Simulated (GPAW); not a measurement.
Two runs on AlGaN2 (P-4m2).

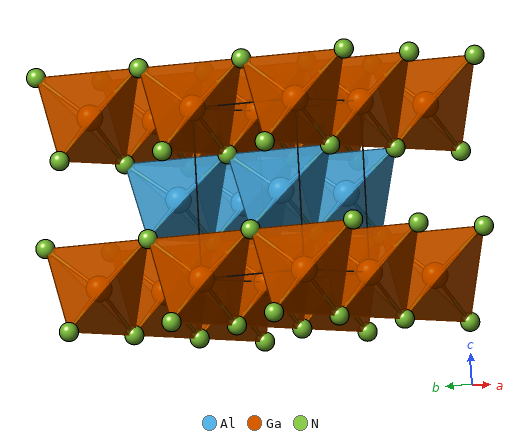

The structure (aluminium blue, gallium orange, nitrogen green). 2×2×1 cells are drawn. Some periodic images of atoms are drawn too.

The structure is tetragonal, space group P-4m2 (No. 115). The conventional cell has a = 3.141 Å, b = 3.141 Å, c = 4.424 Å, α = 90.00°, β = 90.00°, γ = 90.00°. Al has 4 N at 1.89 Å nearest. Ga has 4 N at 1.95 Å nearest. Nearest to N lie 2 Al at 1.89 Å and 2 Ga at 1.95 Å. Farther neighbours and most contacts between anions are not listed.

```xyz
4
Lattice="3.1409 0.0000 0.0000 0.0000 3.1409 0.0000 0.0000 0.0000 4.4238" Properties=species:S:1:pos:R:3 pbc="T T T"
Al    1.5704    1.5704    2.2119
Ga    0.0000    0.0000    0.0000
N     1.5704    0.0000    3.2660
N     0.0000    1.5704    1.1579
```

The cell and positions are those that the Materials Project relaxed with its own functionals (PBE, PBE+U or r2SCAN), kept fixed.

The first (GPAW, G0W0 on LDA, PAW, 4×4×4 mesh, 130 bands, screening to 120 eV, Godby-Needs plasmon pole) moved the gap on the mesh from 2.93 eV to 4.45 eV.

What gap does the second give (GPAW, one-shot Hartree-Fock on LDA, PAW, 4×4×4 mesh, static)?

11.16 eV, that is +6.71 eV from the first. Without screening, exchange opens the gap far too much.

The 4×4×4 mesh is coarse for this cell, which bears on the long-range parts of exchange and screening.

Wall times in the study that this comes from, which may hold more runs than are used here (GPAW, AlGaN2, 4 atoms, cutoff 600 eV), all on 4 MPI ranks of Arm Neoverse V2, shared host:

| run | level | k-mesh | bands | screening cutoff | frequencies | wall time |
| --- | --- | --- | --- | --- | --- | --- |
| SCF | LDA | 8×8×6 | – | – | – | 6.6 s |
| states at fixed density | LDA | 4×4×4 | 290 | – | – | 18 s |
| G0W0 | LDA | 4×4×4 | 130 | 120 eV | plasmon pole | 30 s |
| hybrid levels | Hartree-Fock on LDA | 4×4×4 | – | – | – | 2.3 s |

Each time is that of one step. Some steps read the files of earlier runs, which need not all be listed here.

[Paths, hosts, dates, memory and timing lines, banners, echoed tables and standing remarks are left out of the program output.]

[Logs are printed without paths, hosts, clocks, repeated set-up lines and the standing remarks that a program may print on its own settings, such as how far it seeks lower states.]

[Runs of the session that timed out or met a known fault of the program may be left out.]

[Hosts, paths, dates, database ids (printed as entryN), source tags and the programs' standing remarks are cut or masked in the printed files.]
